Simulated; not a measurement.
# Rh (Fm-3m): electron–phonon coupling and resistivity, part 2 of 3

How good a conductor is Rh (Fm-3m) when only phonons scatter, and how much computing does the answer need?

DFT PBE, scalar-relativistic, plane waves, PAW; PAW set soft_1.

So far. Step 2 (Rough relaxation): The largest force is now zero by symmetry and the largest stress component 0.37 GPa. Step 3 (Relaxing cell and atoms): The largest force is now zero by symmetry and the largest stress component 0.0058 GPa, small enough for phonons. The relaxed cell has a = 3.830 Å (conventional setting).

**4. Resistivity: q 3×3×3, k 9×9×9, scattering 16×16×16**

Phonons, couplings and the Boltzmann equation in one run.

input.yaml

```yaml
crystal:
  lattice:
    - [0.0, 1.9152441178, 1.9152441178]
    - [1.9152441178, 0.0, 1.9152441178]
    - [1.9152441178, 1.9152441178, 0.0]
  atoms:
    - { symbol: Rh, position: [0.0, 0.0, 0.0] }
kpoints:
  mp_grid: { grid: [9, 9, 9] }
hamiltonian:
  xc: pbe
  pseudopotentials: { kind: paw, paw: { folder: soft_1 } }
scf:
  occupations: { method: methfessel_paxton, width: 0.2 }
output:
  eigenvalues: true
phonons:
  method: dfpt
  qmesh: [3, 3, 3]
  temperatures: { t_max: 1000, t_step: 50 }
  qpath:
    path:
      - [[0.0, 0.0, 0.0], [0.5, 0.0, 0.5], [0.625, 0.25, 0.625]]
      - [[0.375, 0.375, 0.75], [0.0, 0.0, 0.0], [0.5, 0.5, 0.5], [0.5, 0.25, 0.75], [0.5, 0.0, 0.5]]
    npoints: 6
  electrical_resistivity:
    mesh: [16, 16, 16]
    temperatures: [20.0, 50.0, 80.0, 100.0, 150.0, 200.0, 273.0, 300.0, 400.0, 500.0, 600.0, 800.0]
  superconductivity: { mesh: [16, 16, 16] }
```

Command:

```sh
dft run input.yaml --threads 16 --pin off --max-ram 92160MiB --backend cuda --events-out ev --progress --plain --runs-dir out --max-vram 78GiB
```

Numbers of over 12 decimals in the logs are rounded to 6 here.

The log of the run:

```text
[...]
Crystal: 1 atoms, lattice volume = 14.051 Å³
Basis set: ecut = 420 eV, 283 PW (Γ), exchange–correlation on 40×40×40 points (8 copies of the dense FFT grid, shifted against one another)
Bands: 13, of which v1, the nominal top of the filled ones, is band 9 counted from 1 (8 counted from 0)
Symmetry: 48 space group operations
k-points: 35 of 729
[...]
SCF iter   1: F=—  HF=-6403.419067 eV  |F-HF|=—  |Δ(HF+E_count)|=         —  Δρ=1.11e-1  dr2=1.66e0  ethr=3.10e-3  ⟨swp⟩=4.5  Hψ=2380  notcnv=0
[...]
SCF iter   2: F=—  HF=-6402.983396 eV  |F-HF|=—  |Δ(HF+E_count)|=   4.36e-1  S|Δr|=    0.00e0  Δρ=4.53e-2  dr2=1.72e-1  ethr=3.10e-3  ⟨swp⟩=2.0  Hψ=1147  notcnv=0
[...]
SCF iter   8: F=-6402.929091 eV  HF=-6402.929091 eV  |F-HF|=2.73e-12  |Δ(HF+E_count)|=  1.25e-10  S|Δr|=    0.00e0  Δρ=8.59e-8  dr2=2.46e-13  ethr=1.00e-12  ⟨swp⟩=5.0  Hψ=1683  notcnv=0
SCF 1 converged in 8 iterations: F = -6402.929091 eV  dr2 = 2.46e-13
[...]
NSCF: frozen V_eff on 35 k-points, pencils in batches of 32, up to order 52
[...]
NSCF: frozen V_eff on 35 k-points
[...]
DFPT response loops at q = (0, 0, 0) (fractional): preconditioner auto → Kerker (q_TF=auto, 2.816 Å⁻¹) (partly filled bands, converged f_vac=0.000); β = 1.00, the filter's whole step (`scf.mixing.beta` (0.50) is not read by the response loops under this deck's `scf.mixing.preconditioner`; to damp them name `kerker` or `kerker_dos`, under which they read `scf.mixing.beta`, and type it under 1.00, their step now; both keys bind the ground state too); Anderson in place of MSR1; while a model of the screening serves, it and β = 1 on shorter waves in the place of filter and β
[...]
SCF iter   1: F=—  HF=-6403.419067 eV  |F-HF|=—  |Δ(HF+E_count)|=         —  Δρ=1.11e-1  dr2=1.66e0  ethr=3.10e-3  ⟨swp⟩=4.5  Hψ=2380  notcnv=0
[...]
SCF iter   6: F=—  HF=-6402.929091 eV  |F-HF|=—  |Δ(HF+E_count)|=   5.51e-5  S|Δr|=    0.00e0  Δρ=2.13e-5  dr2=1.37e-8  ethr=3.73e-9  ⟨swp⟩=2.6  Hψ=698  notcnv=0
[...]
SCF 2 converged in 8 iterations: F = -6402.929091 eV  dr2 = 2.42e-13
[...]
SCF converged after 8 iterations
[...]
mean free path at 20 K (of a tensor a third of its trace): 92249 nm by what each carries, 78068 by the Fermi surface alone
[...]
Hall coefficient in a weak field at 50 K (a third of the trace): 5.214e-11 m³/C (as a tensor it moves by 12.6 % between the two finest meshes); by each state's relaxation time: 5.133e-11 m³/C; by a constant relaxation time: 6.589e-11 m³/C
[...]
the resistivity times a path that all electrons share, by the Fermi surface of the deck's mesh alone (a third of the trace): 3.564e-16 Ω·m²
  not converged in the mesh (λ; λ_tr; the resistivity at 20 K by 9.03 %; the resistivity at 50 K by 2.30 %; the resistivity at 500 K by 2.21 %; the resistivity at 600 K by 2.58 %; the resistivity at 800 K by 3.41 %): between neighbouring meshes, the two finest first, λ moves by 8.66 % and 52.60 %, λ_tr by 11.07 % and 42.50 % and the resistivity by up to 9.03 % and 109.58 %; an estimate, no bound, puts it up to 6.9e-7 % above the Boltzmann equation's exact value after up to 7 iterations (at most 30 are made, fewer where the estimate is under 1.0e-6 % of each spin channel's own resistivity)
  vibrations of 27 cells: unjudged by the run; compare a larger repeat
  the changes of the potential over all sites missed a rigid shift's by 0.00 % (the site terms' by 0.01 %)
  at the force constants' own smearing the fine mesh and the k-points of their solves give squared frequencies that differ by 9.9 % of the larger at the most, at (0, 0.3333, -0.3333)
--- Superconductivity: potentials and phonons of a 3×3×3 supercell ---
           mesh         λ    ħω_log (meV)  μ* declared at (meV)
       16×16×16    0.3750          20.997               21.641
          8×8×8    0.4075          20.935               21.565
          4×4×4    0.1931          21.299               22.334
  λ by the species' shares of the modes' patterns: Rh 0.3750
  with the Fermi level up to 28.5 meV (the hardest mode) off, states and modes as they are: density of states 0.6554 to 0.6703 /eV of one spin and cell, λ 0.3733 to 0.3776
  transition temperature on the deck's mesh (K), isotropic and anisotropic, restricted to the Fermi surface (FSR) and over the full bandwidth (FBW), and the last with the density of states resolved in a narrower window:
        μ*   McMillan   Allen–Dynes      iso. FSR      iso. FBW    aniso. FSR    aniso. FBW  narrow window
      0.08      1.150         1.166         1.114         1.114         1.251         1.250          1.250
      0.10      0.693         0.702         0.654         0.654         0.765         0.764          0.764
      0.12      0.374         0.378         0.345         0.345         0.428         0.428          0.428
      0.13      0.261         0.264         0.238         0.238         0.307         0.307          0.307
      0.14      0.174         0.176         0.157         0.158         0.213         0.213          0.213
      0.16      0.065         0.066    none_found    none_found    none_found    none_found     none_found
      0.20      0.003         0.003    none_found    none_found    none_found    none_found     none_found
  none_found: no transition down to 0.1 K
  isotope coefficients −∂ln Tc/∂ln M under μ* = 0.13, the force constants as they are, of the isotropic transitions restricted to the Fermi surface and over the full bandwidth: Rh 0.169 and 0.169
  gaps at the Fermi level over the full bandwidth under μ* = 0.1, 0.191 K: 0.033 to 0.212 meV
[...]
not converged in the mesh (λ, the transition temperature): between neighbouring meshes, the two finest first, λ moves by 8.66 % and 52.60 % and the anisotropic transition temperature over the full bandwidth at μ* = 0.13 by 101.54 % and (not known); converged means that the two finest part by at most 2.00 % and 5.00 %
  vibrations of 27 cells: unjudged by the run; compare a larger repeat
[...]
```

Wall time 22 s (1 × NVIDIA GB200 with 16 threads of Arm Neoverse V2, shared host); peak memory 1.7 GiB.

The column dr2 measures how far the density is from self-consistency, as an energy; F and HF (Harris–Foulkes) agree once it is small.

Numbers from this step:

* zero-point energy: 0.03004 eV/cell
* share of imaginary modes in the plain interpolation between solved wavevectors: 0
* highest frequency, solved or plainly interpolated: 243.6 cm⁻¹
* Debye temperature (second moment): 308 K
* resistivity at 300 K: 5.262 μΩ cm
* coupling constant λ: 0.375
* density of states at the Fermi level: 0.6599 states/eV a spin and cell
* log mean phonon energy ħω_log: 21 meV
* transport coupling constant λ_tr: 0.4145, 0.4145, 0.4145 (xx, yy, zz)
* Drude plasma energy: 9.277, 9.277, 9.277 eV (xx, yy, zz)
* resistivity times mean free path: 3.564, 3.564, 3.564 × 10⁻¹⁶ Ω m² (xx, yy, zz)
* second-moment phonon energy ħω₂: 21.64 meV
* coupling λ by branch: 0.136, 0.135, 0.103 (branches by rank of frequency)

The Eliashberg function α²F has structure finer than the step of the table below, so its rows give means over 2 meV, whole bins alone (the curve runs from 0.111 to 28.4 meV). Peaks (meV: height): α²F 21.5: 0.673, 26.6: 0.576; α²F tr 21.5: 0.732, 26.6: 0.603.

Eliashberg function α²F against phonon energy; means over each step:

```tsv
phonon energy (meV)	α²F	α²F tr
2	0	0
4	1.4e-4	3.8e-5
6	6.0e-4	2.6e-4
8	0.00159	8.0e-4
10	0.00331	0.00228
12	0.0109	0.0108
14	0.0333	0.0365
16	0.0898	0.101
18	0.223	0.256
20	0.419	0.481
22	0.540	0.587
24	0.182	0.210
26	0.400	0.429
```

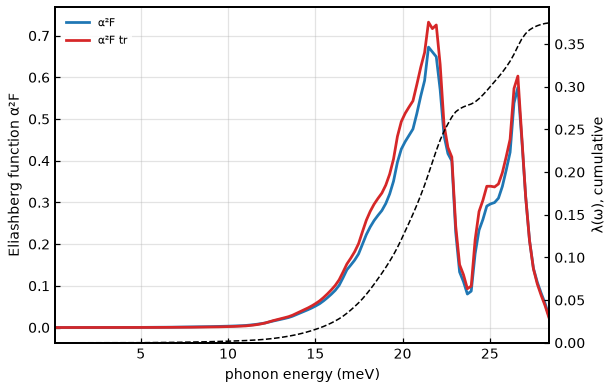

Eliashberg function α²F against phonon energy. The dashed line is the running λ.

Resistivity, by row:

```tsv
T (K)	ρ_xx (μΩ cm)	ρ_yy	ρ_zz	ρ by Ziman's lowest order, mean	ρ by relaxation times, mean	within 2 % of the coarser mesh
20	4.56e-4	4.56e-4	4.56e-4	0.001134	6.43e-4	no
50	0.11	0.11	0.11	0.1875	0.1121	no
80	0.5883	0.5883	0.5883	0.7471	0.5747	yes
100	1.027	1.027	1.027	1.194	0.9931	yes
150	2.166	2.166	2.166	2.326	2.081	yes
200	3.242	3.242	3.242	3.414	3.115	yes
273	4.728	4.728	4.728	4.942	4.545	yes
300	5.262	5.262	5.262	5.496	5.06	yes
400	7.207	7.207	7.207	7.516	6.935	yes
500	9.123	9.123	9.123	9.512	8.785	no
600	11.03	11.03	11.03	11.5	10.63	no
800	14.84	14.84	14.84	15.49	14.33	no
```

By its own test the run is not converged in the mesh. λ = 0.375 and 5.26 μΩ cm at 300 K. By the run's own test λ moves by 9 % between its two finest scattering meshes.

**5. Electron–phonon run: q 4×4×4, k 12×12×12, scattering 20×20×20**

The next rung changes the q mesh, which sets the reach of the force constants and couplings; the k mesh of the density and its response; the scattering mesh, which samples the Fermi surface.

input.yaml, the sections that differ from step 4:

```yaml
kpoints:
  mp_grid: { grid: [12, 12, 12] }
phonons:
  method: dfpt
  qmesh: [4, 4, 4]
  temperatures: { t_max: 1000, t_step: 50 }
  qpath:
    path:
      - [[0.0, 0.0, 0.0], [0.5, 0.0, 0.5], [0.625, 0.25, 0.625]]
      - [[0.375, 0.375, 0.75], [0.0, 0.0, 0.0], [0.5, 0.5, 0.5], [0.5, 0.25, 0.75], [0.5, 0.0, 0.5]]
    npoints: 6
  electrical_resistivity:
    mesh: [20, 20, 20]
    temperatures: [20.0, 50.0, 80.0, 100.0, 150.0, 200.0, 273.0, 300.0, 400.0, 500.0, 600.0, 800.0]
  superconductivity: { mesh: [20, 20, 20] }
# crystal, hamiltonian, scf, output: as in step 4
```

The log of the run:

```text
[...]
Crystal: 1 atoms, lattice volume = 14.051 Å³
Basis set: ecut = 420 eV, 283 PW (Γ), exchange–correlation on 40×40×40 points (8 copies of the dense FFT grid, shifted against one another)
Bands: 13, of which v1, the nominal top of the filled ones, is band 9 counted from 1 (8 counted from 0)
Symmetry: 48 space group operations
k-points: 72 of 1728
[...]
0.13      0.320         0.324         0.292         0.292         0.361         0.361          0.361
      0.14      0.220         0.222         0.198         0.198         0.255         0.255          0.255
      0.16      0.089         0.090    none_found    none_found         0.114         0.114          0.114
      0.20      0.005         0.005    none_found    none_found    none_found    none_found     none_found
  none_found: no transition down to 0.1 K
[...]
vibrations of 64 cells: unjudged by the run; compare a larger repeat
[...]
[key lines of the parts left out:]
SCF converged after 7 iterations
```

The job ended after 38 s (1 × NVIDIA GB200 with 16 threads; peak memory 2.6 GiB; 6.5 min of CPU time).

This step gave:

- zero-point energy: 0.03169 eV/cell
- highest frequency, solved or plainly interpolated: 236.1 cm⁻¹
- Debye temperature (second moment): 325 K
- resistivity at 300 K: 5.02 μΩ cm
- coupling constant λ: 0.3845
- density of states at the Fermi level: 0.6678 states/eV a spin and cell
- log mean phonon energy ħω_log: 20.82 meV
- transport coupling constant λ_tr: 0.424, 0.424, 0.424 (xx, yy, zz)
- Drude plasma energy: 9.602, 9.602, 9.602 eV (xx, yy, zz)
- resistivity times mean free path: 3.425, 3.425, 3.425 × 10⁻¹⁶ Ω m² (xx, yy, zz)
- second-moment phonon energy ħω₂: 21.55 meV
- coupling λ by branch: 0.144, 0.137, 0.103 (branches by rank of frequency)

By its own test the run is not converged in the mesh. λ = 0.385 and 5.02 μΩ cm at 300 K, against 0.375 and 5.26 in the run with q 3×3×3, k 9×9×9, scattering 16×16×16 (+2.5 % and -4.6 %). The run's own test puts 18 % between its two finest meshes on the component of the resistivity at 300 K that moves most, more than that change. By the run's own test λ moves by 9 % between its two finest scattering meshes.

**6. Resistivity: q 6×6×6, k 18×18×18, scattering 24×24×24**

The next rung changes the q mesh, which sets the reach of the force constants and couplings; the k mesh of the density and its response; the scattering mesh, which samples the Fermi surface.

input.yaml, the sections that differ from step 5:

```yaml
kpoints:
  mp_grid: { grid: [18, 18, 18] }
phonons:
  method: dfpt
  qmesh: [6, 6, 6]
  temperatures: { t_max: 1000, t_step: 50 }
  qpath:
    path:
      - [[0.0, 0.0, 0.0], [0.5, 0.0, 0.5], [0.625, 0.25, 0.625]]
      - [[0.375, 0.375, 0.75], [0.0, 0.0, 0.0], [0.5, 0.5, 0.5], [0.5, 0.25, 0.75], [0.5, 0.0, 0.5]]
    npoints: 6
  electrical_resistivity:
    mesh: [24, 24, 24]
    temperatures: [20.0, 50.0, 80.0, 100.0, 150.0, 200.0, 273.0, 300.0, 400.0, 500.0, 600.0, 800.0]
  superconductivity: { mesh: [24, 24, 24] }
# crystal, hamiltonian, scf, output: as in step 5
```

The log of the run:

```text
[...]
Crystal: 1 atoms, lattice volume = 14.051 Å³
Basis set: ecut = 420 eV, 283 PW (Γ), exchange–correlation on 40×40×40 points (8 copies of the dense FFT grid, shifted against one another)
Bands: 13, of which v1, the nominal top of the filled ones, is band 9 counted from 1 (8 counted from 0)
Symmetry: 48 space group operations
k-points: 195 of 5832
[...]
0.20      0.007         0.007    none_found    none_found    none_found    none_found     none_found
  none_found: no transition down to 0.1 K
[...]
not converged in the mesh (the transition temperature): between neighbouring meshes, the two finest first, λ moves by 0.44 % and 22.07 % and the anisotropic transition temperature over the full bandwidth at μ* = 0.13 by 12.77 % and 276.93 %; converged means that the two finest part by at most 2.00 % and 5.00 %
  vibrations of 216 cells: unjudged by the run; compare a larger repeat
[...]
[key lines of the parts left out:]
SCF converged after 8 iterations
```

It took 80 s on 1 × NVIDIA GB200 with 16 threads; peak memory 4.1 GiB.

This step gave:

* zero-point energy: 0.03154 eV/cell
* highest frequency, solved or plainly interpolated: 235.7 cm⁻¹
* Debye temperature (second moment): 322 K
* resistivity at 300 K: 5.048 μΩ cm
* coupling constant λ: 0.3882
* density of states at the Fermi level: 0.6622 states/eV a spin and cell
* log mean phonon energy ħω_log: 20.69 meV
* transport coupling constant λ_tr: 0.4217, 0.4217, 0.4217 (xx, yy, zz)
* Drude plasma energy: 9.614, 9.614, 9.614 eV (xx, yy, zz)
* resistivity times mean free path: 3.409, 3.409, 3.409 × 10⁻¹⁶ Ω m² (xx, yy, zz)
* second-moment phonon energy ħω₂: 21.41 meV
* coupling λ by branch: 0.146, 0.142, 0.101 (branches by rank of frequency)

By its own test the run is not converged in the mesh. λ = 0.388 and 5.05 μΩ cm at 300 K, against 0.385 and 5.02 in the run with q 4×4×4, k 12×12×12, scattering 20×20×20 (+1.0 % and +0.6 %).

**7. Resistivity: q 6×6×6, k 24×24×24, scattering 32×32×32**

The next rung changes the k mesh of the density and its response; the scattering mesh, which samples the Fermi surface.

input.yaml, as its differences from that of step 6:

```diff
@@ -8,3 +8,3 @@
 kpoints:
-  mp_grid: { grid: [18, 18, 18] }
+  mp_grid: { grid: [24, 24, 24] }
 hamiltonian:
@@ -26,4 +26,4 @@
   electrical_resistivity:
-    mesh: [24, 24, 24]
+    mesh: [32, 32, 32]
     temperatures: [20.0, 50.0, 80.0, 100.0, 150.0, 200.0, 273.0, 300.0, 400.0, 500.0, 600.0, 800.0]
-  superconductivity: { mesh: [24, 24, 24] }
+  superconductivity: { mesh: [32, 32, 32] }
```

The log of the run:

```text
[...]
Crystal: 1 atoms, lattice volume = 14.051 Å³
Basis set: ecut = 420 eV, 283 PW (Γ), exchange–correlation on 40×40×40 points (8 copies of the dense FFT grid, shifted against one another)
Bands: 13, of which v1, the nominal top of the filled ones, is band 9 counted from 1 (8 counted from 0)
Symmetry: 48 space group operations
k-points: 413 of 13824
[...]
0.20      0.009         0.009    none_found    none_found    none_found    none_found     none_found
  none_found: no transition down to 0.1 K
[...]
converged in the mesh: between neighbouring meshes, the two finest first, λ moves by 1.44 % and 9.58 % and the anisotropic transition temperature over the full bandwidth at μ* = 0.13 by 2.90 % and 100.79 %; converged means that the two finest part by at most 2.00 % and 5.00 %
  vibrations of 216 cells: unjudged by the run; compare a larger repeat
[...]
[key lines of the parts left out:]
SCF converged after 8 iterations
```

It took 2.6 min on 1 × NVIDIA GB200 with 16 threads; peak memory 11 GiB; 31 min of CPU time.

Numbers from this step:

- highest frequency, solved or plainly interpolated: 234.7 cm⁻¹
- resistivity at 300 K: 4.94 μΩ cm
- coupling constant λ: 0.3928
- density of states at the Fermi level: 0.6684 states/eV a spin and cell
- transport coupling constant λ_tr: 0.4254, 0.4254, 0.4254 (xx, yy, zz)
- Drude plasma energy: 9.734, 9.734, 9.734 eV (xx, yy, zz)
- resistivity times mean free path: 3.342, 3.342, 3.342 × 10⁻¹⁶ Ω m² (xx, yy, zz)
- coupling λ by branch: 0.148, 0.142, 0.103 (branches by rank of frequency)

By its own test the run is not converged in the mesh. λ = 0.393 and 4.94 μΩ cm at 300 K, against 0.388 and 5.05 in the run with q 6×6×6, k 18×18×18, scattering 24×24×24 (+1.2 % and -2.1 %). The run's own test puts 11 % between its two finest meshes on the component of the resistivity at 300 K that moves most, more than that change.

**8. Resistivity: q 8×8×8, k 24×24×24, scattering 44×44×44**

The next rung changes the q mesh, which sets the reach of the force constants and couplings; the scattering mesh, which samples the Fermi surface.

input.yaml, as its differences from that of step 7:

```diff
@@ -18,3 +18,3 @@
   method: dfpt
-  qmesh: [6, 6, 6]
+  qmesh: [8, 8, 8]
   temperatures: { t_max: 1000, t_step: 50 }
@@ -26,4 +26,4 @@
   electrical_resistivity:
-    mesh: [32, 32, 32]
+    mesh: [44, 44, 44]
     temperatures: [20.0, 50.0, 80.0, 100.0, 150.0, 200.0, 273.0, 300.0, 400.0, 500.0, 600.0, 800.0]
-  superconductivity: { mesh: [32, 32, 32] }
+  superconductivity: { mesh: [44, 44, 44] }
```

The log of the run:

```text
[...]
Crystal: 1 atoms, lattice volume = 14.051 Å³
Basis set: ecut = 420 eV, 283 PW (Γ), exchange–correlation on 40×40×40 points (8 copies of the dense FFT grid, shifted against one another)
Bands: 13, of which v1, the nominal top of the filled ones, is band 9 counted from 1 (8 counted from 0)
Symmetry: 48 space group operations
k-points: 413 of 13824
[...]
0.13      0.378         0.382         0.344         0.344         0.394         0.394          0.394
      0.14      0.264         0.267         0.239         0.239         0.280         0.280          0.280
      0.16      0.113         0.114         0.101         0.101         0.127         0.127          0.127
      0.20      0.008         0.009    none_found    none_found    none_found    none_found     none_found
  none_found: no transition down to 0.1 K
[...]
vibrations of 512 cells: unjudged by the run; compare a larger repeat
[...]
[key lines of the parts left out:]
SCF converged after 8 iterations
```

Wall time 9.7 min (1 × NVIDIA GB200 with 16 threads); peak memory 46 GiB.

Numbers from this step:

| Quantity | Value |
| --- | --- |
| zero-point energy | 0.03149 eV/cell |
| resistivity at 300 K | 4.826 μΩ cm |
| coupling constant λ | 0.3925 |
| density of states at the Fermi level | 0.6708 states/eV a spin and cell |
| log mean phonon energy ħω_log | 20.71 meV |
| transport coupling constant λ_tr | 0.4206, 0.4206, 0.4206 (xx, yy, zz) |
| Drude plasma energy | 9.81, 9.81, 9.81 eV (xx, yy, zz) |
| resistivity times mean free path | 3.296, 3.296, 3.296 × 10⁻¹⁶ Ω m² (xx, yy, zz) |
| second-moment phonon energy ħω₂ | 21.43 meV |
| coupling λ by branch | 0.147, 0.143, 0.103 (branches by rank of frequency) |

Solved on the 8×8×8 mesh alone; all other wavevectors are interpolated. Phonon branches along the path, in cm⁻¹:

```tsv
point	branch 1	branch 2	branch 3
Γ	0	0	0
X	179	179	222
U	157	181	199
jump to K	157	181	199
Γ	0	0	0
L	134	134	235
W	176	195	195
X	179	179	222
```

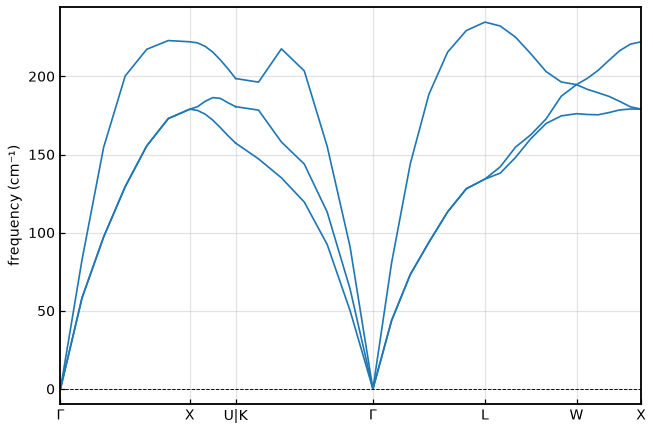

Phonon branches along the path.

By its own test the run is not converged in the mesh. λ = 0.393 and 4.83 μΩ cm at 300 K, against 0.393 and 4.94 in the run with q 6×6×6, k 24×24×24, scattering 32×32×32 (-0.1 % and -2.3 %). The run's own test puts 7 % between its two finest meshes on the component of the resistivity at 300 K that moves most, more than that change.

[end of part 2 of 3]

[Logs are printed without paths, hosts, clocks, repeated set-up lines and the standing remarks that a program may print on its own settings, such as how far it seeks lower states.]

[Hosts, paths, dates, database ids (printed as entryN), source tags and the programs' standing remarks are cut or masked in the printed files.]
